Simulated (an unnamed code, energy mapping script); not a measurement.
# CrI2: energy mapping under LDA+U (3.5 eV)

How strongly do the moments of CrI2 couple under LDA+U (3.5 eV)? The plan is to run several orders and fit a Heisenberg model.

Main program and level: unnamed code; LDA with U = 3.5 eV on Cr d, ortho-atomic projectors; plane waves, U on orthogonalised atomic orbitals unless named otherwise, collinear spin, no spin–orbit coupling.

## (1) Set-up

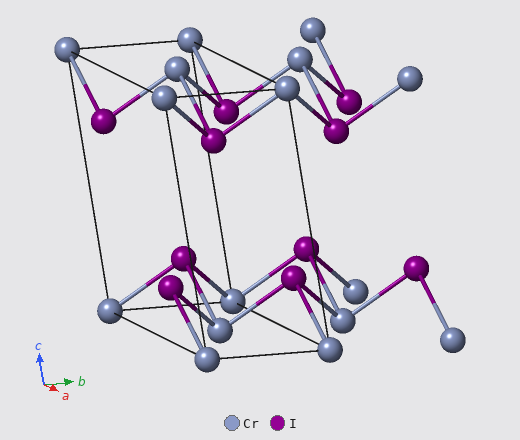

The starting structure, seen slightly off an axis (chromium light blue, iodine purple). 1×2×1 cells are drawn. This picture shows the conventional cell, with its axes. Some periodic images of atoms are drawn too.

The cell comes from a database of computed structures, and need not be the one that the compound takes in experiment.

The U corrects the self-interaction that lets semilocal functionals spread d and f electrons too far. Its value here is typed, not computed.

## (2) Seed run in the crystal's own cell

A corrected shell can settle in several orbital fillings. One parallel run, with an occupation width a fifth wider than the orders use, therefore is to supply the occupation matrices. All orders start from them.

The input, input.yaml:

```yaml
crystal:
  lattice:
    - [3.935452, -1.973483, 0.0]
    - [3.935452, 1.973483, 0.0]
    - [-3.472495, 0.0, 7.313896]
  atoms:
    - { symbol: Cr, position: [0.0, 0.0, 0.0], spin: 3.0 }
    - { symbol: I, position: [0.276363, 0.276363, 0.776738] }
    - { symbol: I, position: [0.723637, 0.723637, 0.223262] }
magnetization:
  spin_polarized: true
kpoints:
  mp_grid: { grid: [8, 8, 4] }
hamiltonian:
  xc: lda
  hubbard:
    sites: [{ species: Cr, l: d, u_eff: 3.5 }]
    projectors: ortho-atomic
scf:
  occupations: { method: fermi_dirac, width: 0.06 }
output:
  eigenvalues: true
```

Started as:

```console
$ dft run input.yaml --threads 4 --pin off --max-ram 8192MiB --backend cpu --events-out ev --progress --plain --runs-dir out
```

Numbers of over 12 decimals in the logs are rounded to 6 here.

The log of the run:

```text
Engine: dft, aarch64-unknown-linux-gnu
Pseudopotentials: kind: paw
Pseudopotential: Cr, paw, valence charge 14, recommended cutoff 420 eV (normal), Cr.paw
Pseudopotential: I, paw, valence charge 17, recommended cutoff 420 eV (normal), I.paw
Functional definition: SPW92
  exchange = slater_x
  correlation = pw_c
Crystal: 3 atoms, lattice volume = 113.607 Å³
Basis set: ecut = 420 eV, 2221 PW (Γ)
Bands: 31, of which v1, the nominal top of the filled ones, is band 24 counted from 1 (23 counted from 0)
Symmetry: 4 space group operations
Space group: C2/m (ITA 12), of the structure as read, at distance tolerance 4.8e-5 Å
Magnetic group: BNS 12.58 (UNI 65), of the structure as read, at distance tolerance 4.8e-5 Å
k-points: 78 of 256
Non-local potential: Cr, projectors of the file, l = 0: 3, l = 1: 2, l = 2: 3, l = 3: 1
Non-local potential: I, projectors of the file, l = 0: 2, l = 1: 2, l = 2: 2, l = 3: 2
PAW form: soft (Blöchl's): semilocal exchange-correlation on the pseudo side does not see the compensation charge
PAW frozen core: Cr, regenerated for the run's functional, and the local potential with it (the file was generated under x = pbe(κ = 0.804, μ = 0.219515), c = pbe(β = 0.066725))
PAW frozen core: I, regenerated for the run's functional, and the local potential with it (the file was generated under x = pbe(κ = 0.804, μ = 0.219515), c = pbe(β = 0.066725))
PAW one-centre angular grid: Cr, 590 points (default); XC on 64 Gauss nodes
PAW one-centre angular grid: I, 590 points (default); XC on 64 Gauss nodes
Initial density: superposition of atomic densities (chi_scale 0.1, normalization cell, long waves kept (reshape's long-wave potential 0.13 eV rms))
Starting moments: Σ|m| = 3 μB on 1 of 3 sites
Initial wavefunctions: pseudopotential atomic-orbital guess
Functional: x = slater, c = lda
SCF iter   1: F=—  HF=-18033.455510 eV  |F-HF|=—  |Δ(HF+E_count)|=         —  Δρ=4.37e-2 (↑4.37e-2 ↓2.10e-2)  dr2=4.35e0  dr2_m=8.37e-1  M=4.000 μB ∫|m|=4.538 μB  β_m=1.00  ethr=3.10e-3  ⟨swp⟩=7.4  Hψ=22007  notcnv=0
preconditioner: auto → none  [metal: Δε(μ)=0.032 eV  Ē_g=8.445 eV  σ=0.060 eV  W_gap=0.13  n_scr=28 (ndim 8)  ℏωp=15.6 eV  f_vac=0.179  D(μ)=0.45/eV (n_scr^D=0)  sad-step TF]
SCF iter   2: F=—  HF=-18033.319789 eV  |F-HF|=—  |Δ(HF+E_count)|=   1.36e-1  Δρ=1.30e-2 (↑1.30e-2 ↓9.23e-3)  dr2=1.51e0  dr2_m=1.49e-2  M=4.000 μB ∫|m|=4.639 μB  β_m=1.00  ethr=3.10e-3  ⟨swp⟩=2.6  Hψ=7756  notcnv=0  defer=193
preconditioner: auto → Resta (q_TF=auto, 2.363 Å⁻¹)  ε∞=4.1  [insulator: Δε(μ)=0.233 eV  Ē_g=8.859 eV  σ=0.060 eV  W_gap=0.72  n_scr=28 (ndim 8)  ℏωp=15.6 eV  f_vac=0.175  D(μ)=0.13/eV (n_scr^D=0)  ε∞_Penn≈4.1]
[...]
SCF iter   8: F=—  HF=-18033.682906 eV  |F-HF|=—  |Δ(HF+E_count)|=   5.15e-4  Δρ=7.11e-4 (↑7.11e-4 ↓1.74e-4)  dr2=6.92e-4  dr2_m=1.70e-4  M=4.000 μB ∫|m|=4.506 μB  β_m=0.67  ethr=7.35e-6  ⟨swp⟩=2.0  Hψ=8538  notcnv=0  defer=185
SCF iter   9: F=—  HF=-18033.683126 eV  |F-HF|=—  |Δ(HF+E_count)|=   2.20e-4  Δρ=2.76e-4 (↑2.76e-4 ↓9.70e-5)  dr2=9.82e-5  dr2_m=3.10e-5  M=4.000 μB ∫|m|=4.500 μB  β_m=0.83  ethr=1.44e-6  ⟨swp⟩=2.0  Hψ=5618  notcnv=0  defer=185
SCF iter  10: F=—  HF=-18033.683196 eV  |F-HF|=—  |Δ(HF+E_count)|=   7.05e-5  Δρ=7.46e-5 (↑7.46e-5 ↓2.62e-5)  dr2=6.14e-6  dr2_m=2.14e-6  M=4.000 μB ∫|m|=4.495 μB  β_m=0.85  ethr=2.05e-7  ⟨swp⟩=2.0  Hψ=6189  notcnv=0  defer=185
SCF iter  11: F=—  HF=-18033.683200 eV  |F-HF|=—  |Δ(HF+E_count)|=   3.63e-6  Δρ=1.96e-5 (↑1.96e-5 ↓4.87e-6)  dr2=6.83e-7  dr2_m=8.41e-8  M=4.000 μB ∫|m|=4.494 μB  β_m=0.93  ethr=1.28e-8  ⟨swp⟩=2.8  Hψ=8413  notcnv=0  defer=185
SCF iter  12: F=-18033.683200 eV  HF=-18033.683200 eV  |F-HF|=2.43e-8  |Δ(HF+E_count)|=   1.99e-7  Δρ=2.21e-6 (↑2.21e-6 ↓1.86e-6)  dr2=2.55e-8  dr2_m=1.94e-9  M=4.000 μB ∫|m|=4.494 μB  ethr=2.08e-10  ⟨swp⟩=6.3  Hψ=18667  notcnv=0
SCF 1 converged in 12 iterations: F = -18033.683200 eV  dr2 = 2.55e-8
[...]
SCF converged after 12 iterations
Magnetization: 4.0000 μB (26.0000 up, 22.0000 down)
Absolute magnetization: 4.4944 μB (∫|ρ↑−ρ↓|, with the PAW one-centre terms)
Spin contamination: 0.1139 ħ² per cell (⟨S²⟩ above its minimum at these occupations)
Per-site moments (μB) at R_I (Å): [(3.760903, 1.132023), (-0.078865, 1.132023), (-0.078865, 1.132023)]
Free energy (F): -18033.683200 eV
Harris-Foulkes:  -18033.683200 eV  (|F-HF|=2.43e-8)
Internal energy: -18033.683168 eV  (E = F + TS)
E sigma→0 (E₀):  -18033.683184 eV
Entropy (-TS):   -0.000032 eV (-0.011 meV/atom)
Fermi energy:    5.291374 eV
--- Per-component energies (eV) ---
  E_band       = -1126.953621
  E_kinetic    = 719.793814
  E_local      = -7105.678977  (includes V_loc(G=0)·N_el)
  E_nonlocal   = -80.841355
  E_hartree    = 3431.494204
  E_xc         = -389.293787
  E_vxc        = -430.086351  (∫ρ·V_xc dr)
  E_hubbard    = 0.988778  (on-site DFT+U / exact-exchange correction)
  E_vhub       = -6.350834  (the Hubbard potential's part of the band-sum identity)
  E_paw        = -10466.198265  (= ΣΔE_a)
  E_vpaw       = -1086.772556  (= ΣTr[D̂ρ^β])
  E_aug_tail   = 0.000429  (compensation charges beyond the density's cutoff)
  E_ewald      = -4145.875565
  E_core_change = 1.927555  (= ΣΔE_core)
  E_smearing   = -0.000032  (= −TS)
  E_closure    = -0.000000  (closes the sum)
  Σ components = -18033.683200   (vs F -18033.683200, Δ=0.00e0)
--- Band table (eV; the first three rows and the last of 156) ---
  k-point 0 ↑: bands = [... 20 lower, 2.6429, 3.0048, 3.8494, 3.9709, 4.0768, 4.8211, 6.4660, 8.0779, ... 3 higher]
  k-point 1 ↑: bands = [... 20 lower, 2.6453, 2.9993, 3.4834, 3.9559, 4.0193, 4.8693, 6.4791, 8.6059, ... 3 higher]
  k-point 2 ↑: bands = [... 20 lower, 2.6477, 2.9832, 3.1116, 3.9410, 3.9806, 4.9063, 6.4921, 8.8660, ... 3 higher]
  k-point 77 ↓: bands = [... 20 lower, 3.3268, 3.5027, 7.9343, 8.7959, 9.3277, 9.4356, 9.6699, 10.5113, ... 3 higher]
Occupation matrices written to <dir>
```

Run time: 10 s. Hardware: 4 threads of Arm Neoverse V1, shared host; peak memory 0.75 GiB.

This step gave:

```
final state                       : ferromagnetic
electrons in the corrected shells : 4.759 e
largest moment                    : 3.761 μB
```

## (3) Run 1 (parallel; cell A, 6 atoms)

The parallel order is the zero of energy for this cell and mesh.

The input, input.yaml:

```yaml
crystal:
  lattice:
    - [-3.935452, 1.973483, 0.0]
    - [3.935452, 5.920449, 0.0]
    - [-0.462957, -1.973483, -7.313896]
  atoms:
    - { symbol: Cr, position: [0.5, 0.5, 0.0], spin: 3.0 }
    - { symbol: Cr, position: [0.0, 0.0, 0.0], spin: 3.0 }
    - { symbol: I, position: [0.4738245, 0.2498125, 0.223262] }
    - { symbol: I, position: [0.9738245, 0.7498125, 0.223262] }
    - { symbol: I, position: [0.5261755, 0.7501875, 0.776738] }
    - { symbol: I, position: [0.0261755, 0.2501875, 0.776738] }
magnetization:
  spin_polarized: true
kpoints:
  mp_grid: { grid: [6, 4, 4] }
hamiltonian:
  xc: lda
  hubbard:
    sites:
      - { species: Cr, l: d, u_eff: 3.5 }
      - { site: 0, l: d, u_eff: 3.5, starting_ns: [{ spin: up, occupation_matrix: cr1_major }, { spin: down, occupation_matrix: cr1_minor }] }
      - { site: 1, l: d, u_eff: 3.5, starting_ns: [{ spin: up, occupation_matrix: cr1_major }, { spin: down, occupation_matrix: cr1_minor }] }
    projectors: ortho-atomic
    occupation_matrices:
      cr1_major:
        matrix:
          - [0.995, 0.001, 0.0, 0.0, 0.0]
          - [0.001, 0.99, 0.0, -0.004, 0.0]
          - [0.0, 0.0, 0.602, 0.0, 0.234]
          - [0.0, -0.004, 0.0, 0.991, 0.0]
          - [0.0, 0.0, 0.234, 0.0, 0.856]
      cr1_minor:
        matrix:
          - [0.032, -0.006, 0.0, 0.002, 0.0]
          - [-0.006, 0.045, 0.0, 0.012, 0.0]
          - [0.0, 0.0, 0.135, 0.0, -0.064]
          - [0.002, 0.012, 0.0, 0.045, 0.0]
          - [0.0, 0.0, -0.064, 0.0, 0.068]
scf:
  occupations: { method: fermi_dirac, width: 0.05 }
output:
  eigenvalues: true
```

The log of the run:

```text
[...]
Crystal: 6 atoms, lattice volume = 227.215 Å³
Basis set: ecut = 420 eV, 4427 PW (Γ)
Bands: 62, of which v1, the nominal top of the filled ones, is band 48 counted from 1 (47 counted from 0)
Symmetry: 4 space group operations
[...]
k-points: 52 of 96
[...]
Starting moments: Σ|m| = 6 μB on 2 of 6 sites
[...]
SCF iter   1: F=—  HF=-36067.641632 eV  |F-HF|=—  |Δ(HF+E_count)|=         —  Δρ=3.76e-2 (↑3.76e-2 ↓2.22e-2)  dr2=5.73e0  dr2_m=1.43e0  M=8.000 μB ∫|m|=8.776 μB  β_m=1.00  ethr=3.10e-3  ⟨swp⟩=8.1  Hψ=27126  notcnv=0  defer=41
[...]
SCF iter  12: F=-36067.366451 eV  HF=-36067.366451 eV  |F-HF|=5.21e-9  |Δ(HF+E_count)|=   9.23e-9  Δρ=1.44e-6 (↑1.44e-6 ↓7.55e-7)  dr2=8.99e-9  dr2_m=5.62e-10  M=8.000 μB ∫|m|=8.988 μB  ethr=1.04e-10  ⟨swp⟩=12.4  Hψ=23908  notcnv=0
SCF 1 converged in 12 iterations: F = -36067.366451 eV  dr2 = 8.99e-9
[...]
SCF converged after 12 iterations
Magnetization: 8.0000 μB (52.0000 up, 44.0000 down)
Absolute magnetization: 8.9890 μB (∫|ρ↑−ρ↓|, with the PAW one-centre terms)
[...]
Per-site moments (μB) at R_I (Å): [(3.760938, 1.132023), (3.760938, 1.132023), (-0.078882, 1.132023), (-0.078882, 1.132023), (-0.078882, 1.132023), (-0.078882, 1.132023)]
Free energy (F): -36067.366451 eV
[...]
Internal energy: -36067.366440 eV  (E = F + TS)
E sigma→0 (E₀):  -36067.366446 eV
Entropy (-TS):   -0.000011 eV (-0.002 meV/atom)
Fermi energy:    5.307567 eV
[...]
--- Specified on-site occupations, and those of the state reported ---
  electrons in the specified blocks: 9.5180 specified, 9.5182 found
  site 0 (l=d) ↓: largest change of an orbital's occupation 0.0007; electrons 0.3250 specified, 0.3248 found; spectral distance 0.0006
[...]
site 0 (l=d) ↑: largest change of an orbital's occupation 0.0005; electrons 4.4340 specified, 4.4343 found; spectral distance 0.0005
[...]
--- Band table (eV; the first three rows and the last of 104) ---
  k-point 0 ↑: bands = [... 44 lower, 3.0049, 3.0111, 3.2893, 3.8494, 3.9709, 4.0769, 4.7865, 4.8212, ... 10 higher]
  k-point 1 ↑: bands = [... 44 lower, 2.9994, 3.0248, 3.2620, 3.4835, 3.9560, 4.0194, 4.7395, 4.8694, ... 10 higher]
  k-point 2 ↑: bands = [... 44 lower, 2.9833, 3.0450, 3.1117, 3.2361, 3.9410, 3.9807, 4.6907, 4.9064, ... 10 higher]
  k-point 51 ↓: bands = [... 44 lower, 7.8657, 8.2768, 8.4784, 8.8810, 8.9755, 9.0867, 9.2868, 9.2947, ... 10 higher]
Occupation matrices written to <dir>
```

Elapsed: 28 s, on 4 threads; peak memory 1.4 GiB.

Spin moment in the sphere by atom:

```
atom  spin moment in the sphere (μB)
 Cr1                            3.76
 Cr2                            3.76
  I3                           -0.08
  I4                           -0.08
  I5                           -0.08
  I6                           -0.08
```

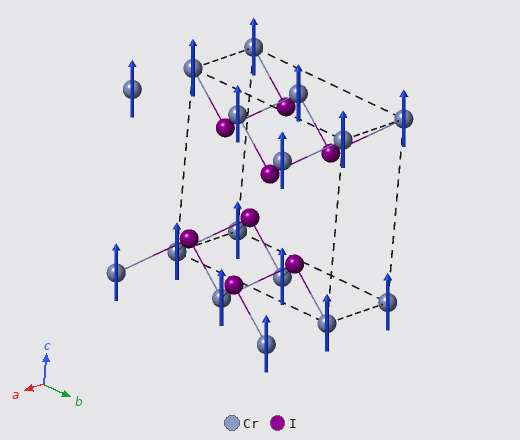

Spin moment in the sphere as arrows, the longest 3.76 μB. Up and down stand for the sign. Arrows give size and sign along the axis of quantisation, drawn up and down the page. Bonds to atoms that aren't drawn are left out. 2×1×1 cells are drawn. Some periodic images of atoms are drawn too.

The run ends ferromagnetic.

## (4) Compensated +− start in cell A (6 atoms)

This order reverses 2 of the 2 neighbours at 3.95 Å, 2 of the 4 neighbours at 4.40 Å and 2 of the 4 neighbours at 7.11 Å, counted for an average magnetic atom.

input.yaml, as its differences from that of step 3:

```diff
@@ -7,3 +7,3 @@
     - { symbol: Cr, position: [0.5, 0.5, 0.0], spin: 3.0 }
-    - { symbol: Cr, position: [0.0, 0.0, 0.0], spin: 3.0 }
+    - { symbol: Cr, position: [0.0, 0.0, 0.0], spin: -3.0 }
     - { symbol: I, position: [0.4738245, 0.2498125, 0.223262] }
@@ -22,3 +22,3 @@
       - { site: 0, l: d, u_eff: 3.5, starting_ns: [{ spin: up, occupation_matrix: cr1_major }, { spin: down, occupation_matrix: cr1_minor }] }
-      - { site: 1, l: d, u_eff: 3.5, starting_ns: [{ spin: up, occupation_matrix: cr1_major }, { spin: down, occupation_matrix: cr1_minor }] }
+      - { site: 1, l: d, u_eff: 3.5, starting_ns: [{ spin: up, occupation_matrix: cr1_minor }, { spin: down, occupation_matrix: cr1_major }] }
     projectors: ortho-atomic
```

The log of the run:

```text
[...]
Crystal: 6 atoms, lattice volume = 227.215 Å³
Basis set: ecut = 420 eV, 4427 PW (Γ)
Bands: 62, of which v1, the nominal top of the filled ones, is band 48 counted from 1 (47 counted from 0)
Symmetry: 2 space group operations
[...]
k-points: 52 of 96
[...]
Starting moments: Σ|m| = 6 μB on 2 of 6 sites
Starting magnetic order: antiferromagnet; a translation exchanges its spin sublattices: spin-degenerate at every k-point
[...]
SCF iter   1: F=—  HF=-36067.661031 eV  |F-HF|=—  |Δ(HF+E_count)|=         —  Δρ=3.06e-2 (↑3.06e-2 ↓3.06e-2)  dr2=5.85e0  dr2_m=1.39e0  M=0.000 μB ∫|m|=8.641 μB  β_m=1.00  ethr=3.10e-3  ⟨swp⟩=6.6  Hψ=12954  notcnv=0  defer=108
[...]
SCF iter  12: F=-36067.357401 eV  HF=-36067.357401 eV  |F-HF|=6.34e-9  |Δ(HF+E_count)|=   1.45e-8  Δρ=1.65e-6 (↑1.65e-6 ↓1.65e-6)  dr2=1.56e-8  dr2_m=2.01e-9  M=0.000 μB ∫|m|=8.837 μB  ethr=1.04e-10  ⟨swp⟩=13.5  Hψ=12920  notcnv=0
SCF 1 converged in 12 iterations: F = -36067.357401 eV  dr2 = 1.56e-8
[...]
SCF converged after 12 iterations
Magnetization: 0.0000 μB (48.0000 up, 48.0000 down)
Absolute magnetization: 8.8350 μB (∫|ρ↑−ρ↓|, with the PAW one-centre terms)
[...]
Per-site moments (μB) at R_I (Å): [(3.744402, 1.132023), (-3.744402, 1.132023), (-0.00660452, 1.132023), (0.00660452, 1.132023), (-0.00660452, 1.132023), (0.00660452, 1.132023)]
Free energy (F): -36067.357401 eV
[...]
Internal energy: -36067.357400 eV  (E = F + TS)
E sigma→0 (E₀):  -36067.357400 eV
Entropy (-TS):   -0.000001 eV (-0.000 meV/atom)
Fermi energy:    5.199404 eV
[...]
--- Specified on-site occupations, and those of the state reported ---
  electrons in the specified blocks: 9.5180 specified, 9.5253 found
[...]
--- Band table (eV; the first three rows and the last of 104) ---
  k-point 0 ↑: bands = [... 44 lower, 3.8513, 3.9948, 4.0819, 4.5479, 6.4296, 7.8606, 8.2784, 8.6593, ... 10 higher]
  k-point 1 ↑: bands = [... 44 lower, 3.8284, 3.9798, 4.0275, 4.5569, 6.3679, 8.0546, 8.4667, 8.7895, ... 10 higher]
  k-point 2 ↑: bands = [... 44 lower, 3.8195, 3.9648, 3.9859, 4.5602, 6.3144, 8.1754, 8.5425, 8.8608, ... 10 higher]
  k-point 51 ↓: bands = [... 44 lower, 3.3967, 3.4049, 3.8442, 4.5159, 6.4152, 7.9036, 8.6445, 8.8275, ... 10 higher]
Occupation matrices written to <dir>
```

Wall time 16 s (4 threads); peak memory 1.4 GiB; 60 s of CPU time.

Spin moment in the sphere by atom:

```
atom  spin moment in the sphere (μB)
 Cr1                            3.74
 Cr2                           -3.74
  I3                           -0.01
  I4                            0.01
  I5                           -0.01
  I6                            0.01
```

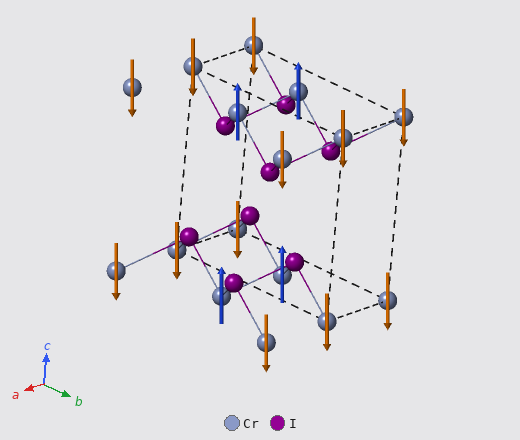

Spin moment in the sphere as arrows, the longest 3.74 μB. Up and down stand for the sign. Arrows give size and sign along the axis of quantisation, drawn up and down the page. The two directions have two colours. Bonds to atoms that aren't drawn are left out. 2×1×1 cells are drawn. Some periodic images of atoms are drawn too.

The run ends antiferromagnetic, 4.52 meV a magnetic atom above the parallel order of its cell.

## (5) Run 3 (parallel; cell B, 6 atoms)

A new cell needs its own zero of energy.

This run holds the same structure in another cell (a 4.403 → 3.947 Å, b 7.109 → 7.590 Å, c 7.590 → 7.871 Å, α 104.5 → 93.5°, β 93.6 → 90.0°, γ 97.0 → 105.1°).

The input, input.yaml:

```yaml
crystal:
  lattice:
    - [0.0, -3.946966, 0.0]
    - [0.462957, 1.973483, 7.313896]
    - [-7.870904, 0.0, 0.0]
  atoms:
    - { symbol: Cr, position: [0.5, 0.0, 0.5], spin: 3.0 }
    - { symbol: Cr, position: [0.0, 0.0, 0.0], spin: 3.0 }
    - { symbol: I, position: [0.888369, 0.776738, 0.612006] }
    - { symbol: I, position: [0.388369, 0.776738, 0.112006] }
    - { symbol: I, position: [0.611631, 0.223262, 0.887994] }
    - { symbol: I, position: [0.111631, 0.223262, 0.387994] }
magnetization:
  spin_polarized: true
kpoints:
  mp_grid: { grid: [7, 7, 4] }
hamiltonian:
  xc: lda
  hubbard:
    sites:
      - { species: Cr, l: d, u_eff: 3.5 }
      - { site: 0, l: d, u_eff: 3.5, starting_ns: [{ spin: up, occupation_matrix: cr1_major }, { spin: down, occupation_matrix: cr1_minor }] }
      - { site: 1, l: d, u_eff: 3.5, starting_ns: [{ spin: up, occupation_matrix: cr1_major }, { spin: down, occupation_matrix: cr1_minor }] }
    projectors: ortho-atomic
    occupation_matrices:
      cr1_major:
        matrix:
          - [0.995, 0.001, 0.0, 0.0, 0.0]
          - [0.001, 0.99, 0.0, -0.004, 0.0]
          - [0.0, 0.0, 0.602, 0.0, 0.234]
          - [0.0, -0.004, 0.0, 0.991, 0.0]
          - [0.0, 0.0, 0.234, 0.0, 0.856]
      cr1_minor:
        matrix:
          - [0.032, -0.006, 0.0, 0.002, 0.0]
          - [-0.006, 0.045, 0.0, 0.012, 0.0]
          - [0.0, 0.0, 0.135, 0.0, -0.064]
          - [0.002, 0.012, 0.0, 0.045, 0.0]
          - [0.0, 0.0, -0.064, 0.0, 0.068]
scf:
  occupations: { method: fermi_dirac, width: 0.05 }
output:
  eigenvalues: true
```

The log of the run:

```text
[...]
Crystal: 6 atoms, lattice volume = 227.215 Å³
Basis set: ecut = 420 eV, 4441 PW (Γ)
Bands: 62, of which v1, the nominal top of the filled ones, is band 48 counted from 1 (47 counted from 0)
Symmetry: 8 space group operations
[...]
k-points: 60 of 196
[...]
Starting moments: Σ|m| = 6 μB on 2 of 6 sites
[...]
k-point 0 ↑: bands = [... 44 lower, 3.0076, 3.0998, 3.4163, 3.8495, 3.9710, 4.0769, 4.3953, 4.8211, ... 10 higher]
  k-point 1 ↑: bands = [... 44 lower, 3.0339, 3.3573, 3.5344, 3.7479, 3.9120, 4.0797, 4.3591, 4.3922, ... 10 higher]
  k-point 2 ↑: bands = [... 44 lower, 3.4467, 3.4467, 3.7034, 3.7034, 3.7474, 3.7474, 4.2445, 4.2445, ... 10 higher]
  k-point 59 ↓: bands = [... 44 lower, 8.4800, 8.6181, 8.7383, 8.8627, 8.9688, 9.0559, 9.0743, 9.2312, ... 10 higher]
Occupation matrices written to <dir>
[key lines of the parts left out:]
SCF converged after 13 iterations
Magnetization: 8.0000 μB (52.0000 up, 44.0000 down)
Free energy (F): -36067.366104 eV
Fermi energy:    5.314424 eV
```

Wall time 45 s (4 threads); peak memory 1.6 GiB; 2.9 min of CPU time.

The run ends ferromagnetic. For each magnetic atom its energy differs from the parallel run of the first cell by 0.17 meV, an error that one common reference would have brought in.

(Part 1 of 3 ends here.)

[Logs and program files are shortened in this print: banners, set-up blocks, solver, clock and traceback lines can be left out without a mark of their own.]

[Logs are printed without paths, hosts, clocks, repeated set-up lines and the standing remarks that a program may print on its own settings, such as how far it seeks lower states.]

[Hosts, paths, dates, database ids (printed as entryN), source tags and the programs' standing remarks are cut or masked in the printed files.]

[Where a cell is said to come from a database of computed structures, the database is the Materials Project.]
